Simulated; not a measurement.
# Vibrational modes of Mg₂Ge

Mg₂Ge, cubic, space group Fm3̄m (No. 225). Drawn are two of the zone-centre modes. The arrows give direction and relative size of each atom's displacement. Modes computed with RPBE by linear response (a plane-wave cutoff of 420 eV and 10 × 10 × 10 k-points), at the computed lattice constants.

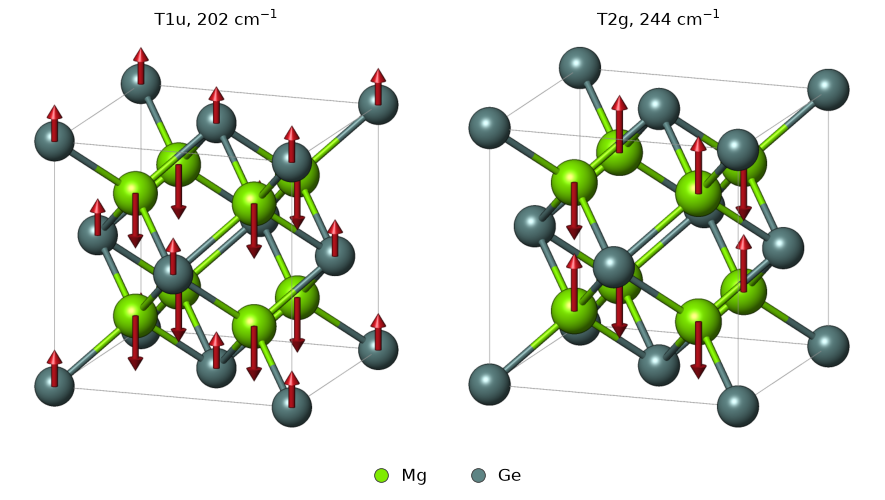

- The T1u mode at 202 cm⁻¹ is threefold, so the motion can also point elsewhere; in it Mg has 60 % of the kinetic energy.
- The T2g mode at 244 cm⁻¹ is threefold, so the motion can also point elsewhere; in it the Ge atom stays at rest and the Mg atoms move.

Measured cost: 9 s on 4 threads of Arm Neoverse V2, shared host (DFPT phonons, RPBE, Mg2Ge, 3 atoms, k-mesh 10×10×10, cutoff 420 eV).
